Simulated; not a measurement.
**C2H2ClNO: reading failed and doubtful runs**

3 inputs were typed for C2H2ClNO. Each is run as it stands; the log then has to tell whether the result can be used.

The runs use an electronic-structure code, Gaussian basis; the settings change from run to run.

**1. The geometry**

The structure was relaxed beforehand with PBE0-D4 in a triple-zeta def2 set.

SMILES `N=C(Cl)C=O`, 7 atoms, charge 0, spin multiplicity 1.

Atoms are counted from 1 here; the program's logs count them from 0.

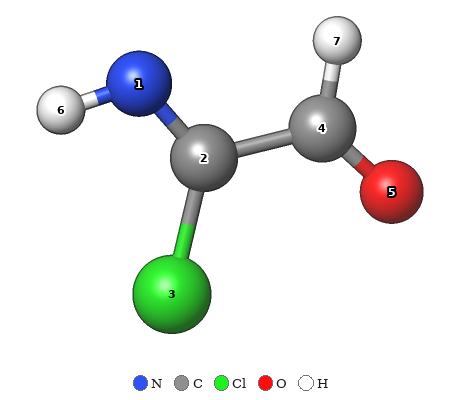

The structure; nitrogen blue, carbon grey, chlorine green, oxygen red, hydrogen white; atoms are numbered from 1 in the order of the file.

**2. Attempt 1**

in.yaml reads:

```yaml
crystal:
  periodic: [false, false, false]
  atoms:
    - {symbol: N, position_ang: [-0.829271, 0.990237, 0.522741]}
    - {symbol: C, position_ang: [-0.020105, 0.045280, 0.377976]}
    - {symbol: Cl, position_ang: [0.788534, -0.819850, 1.644436]}
    - {symbol: C, position_ang: [0.303620, -0.408128, -1.022194]}
    - {symbol: O, position_ang: [1.056667, -1.294991, -1.285910]}
    - {symbol: H, position_ang: [-0.994711, 1.236430, 1.496841]}
    - {symbol: H, position_ang: [-0.243533, 0.183022, -1.779489]}
basis:
  gaussian: {orbitals: cc-pVTZ-PP}
hamiltonian: {xc: {name: r2SCANh}}
accuracy: high
scf: {lower_state_search: full}
```

Launch:

```bash
dft run in.yaml --threads 2 --pin off --events-out ev --progress --plain --max-ram 4352MiB
```

Output:

```text
Functional definition: r2SCANh
  name "r2SCANh"
  cite "Bursch, Neugebauer, Ehlert & Grimme, J. Chem. Phys. 156, 134105 (2022) doi:10.1063/5.0086040"
  cite "Furness, Kaplan, Ning, Perdew & Sun, J. Phys. Chem. Lett. 11, 8208 (2020) doi:10.1021/acs.jpclett.0c02405"
  cite "Furness, Kaplan, Ning, Perdew & Sun, J. Phys. Chem. Lett. 11, 9248 (2020) doi:10.1021/acs.jpclett.0c03077"
  parent r2scan
  parameter a = 0.1
  parameter k0 = 0.174
  parameter k1 = 0.065
  parameter a1 = 4.9479
  exchange = (1 - a)*r2scan_x(k0 = k0, k1 = k1, a1 = a1) + a*exact_x
  correlation = r2scan_c
Error: <dir> the basis set cc-pVTZ-PP has no functions for N
```

Run time: 0.3 s. Hardware: 2 threads of Arm Neoverse V1, shared host.

What is wrong: Refused before any calculation. The basis set is misnamed or doesn't suit the job. Cure: name an orbital basis set that the library holds for every element here.

**3. Attempt 2**

in.yaml reads:

```yaml
crystal:
  periodic: [false, false, false]
  atoms:
    - {symbol: N, position_ang: [-0.829271, 0.990237, 0.522741]}
    - {symbol: C, position_ang: [-0.020105, 0.045280, 0.377976]}
    - {symbol: Cl, position_ang: [0.788534, -0.819850, 1.644436]}
    - {symbol: C, position_ang: [0.303620, -0.408128, -1.022194]}
    - {symbol: O, position_ang: [1.056667, -1.294991, -1.285910]}
    - {symbol: H, position_ang: [-0.994711, 1.236430, 1.496841]}
    - {symbol: Xx, position_ang: [-0.243533, 0.183022, -1.779489]}
basis:
  gaussian: {orbitals: cc-pVTZ}
total_charge: -1
magnetization: {spin_polarized: true, initial_magnetization: 1}
hamiltonian: {xc: {name: wB97X-V}}
```

The command is unchanged.

Output:

```text
Error: YAML parse error: error: line 10 column 16: `Xx` is not an element symbol (H … Og, case-exact)
  --> <input>:10:16
   |
 8 |     - {symbol: O, position_ang: [1.056667, -1.294991, -1.285910]}
 9 |     - {symbol: H, position_ang: [-0.994711, 1.236430, 1.496841]}
10 |     - {symbol: Xx, position_ang: [-0.243533, 0.183022, -1.779489]}
   |                ^ `Xx` is not an element symbol (H … Og, case-exact)
11 | basis:
12 |   gaussian: {orbitals: cc-pVTZ}
   |
```

Wall time 0.05 s (2 threads of Arm Neoverse V1, shared host).

**Diagnosis.** Refused before any calculation. An element symbol is wrong. It also asks for charge -1 and multiplicity 2, another species or state than the molecule above. To mend it, correct the symbol, and set charge and spin to those of the species named.

**4. Attempt 3**

in.yaml reads:

```yaml
crystal:
  periodic: [true, true, true]
  atoms:
    - {symbol: N, position_ang: [-0.829271, 0.990237, 0.522741]}
    - {symbol: C, position_ang: [-0.020105, 0.045280, 0.377976]}
    - {symbol: Cl, position_ang: [0.788534, -0.819850, 1.644436]}
    - {symbol: C, position_ang: [0.303620, -0.408128, -1.022194]}
    - {symbol: O, position_ang: [1.056667, -1.294991, -1.285910]}
    - {symbol: H, position_ang: [-0.994711, 1.236430, 1.496841]}
    - {symbol: H, position_ang: [-0.243533, 0.183022, -1.779489]}
basis:
  gaussian: {orbitals: x2c-TZVPPall}
hamiltonian: {xc: {name: wPBEh}}
output: {forces: true}
```

Launched as before.

Output:

```text
Error: YAML parse error: error: line 2 column 3: crystal: missing field `lattice` (a structure is typed as `lattice` and `atoms`, a molecule's as `atoms` in Å alone, or read from a run's directory, `checkpoint`)
 --> <input>:2:3
  |
1 | crystal:
2 |   periodic: [true, true, true]
  |   ^ crystal: missing field `lattice` (a structure is typed as `lattice` and `atoms`, a molecule's as `atoms` in Å alone, or read from a run's directory, `checkpoint`)
3 |   atoms:
4 |     - {symbol: N, position_ang: [-0.829271, 0.990237, 0.522741]}
  |
```

Run time: 0.05 s. Hardware: 2 threads of Arm Neoverse V1, shared host.

What is wrong: The program refused the input. The molecule is marked periodic without a cell. To mend it, set periodic to false, or give a lattice.

**5. Summary**

```csv
attempt,level,ended,cause,time
1,r2SCANh/cc-pVTZ-PP,refused,the basis set is misnamed or doesn't suit the job,0.3 s
2,wB97X-V/cc-pVTZ,refused,an element symbol is wrong,0.05 s
3,wPBEh/x2c-TZVPPall,refused,the molecule is marked periodic without a cell,0.05 s
```

**Reading.** 3 refused. A refusal costs next to no computing time.
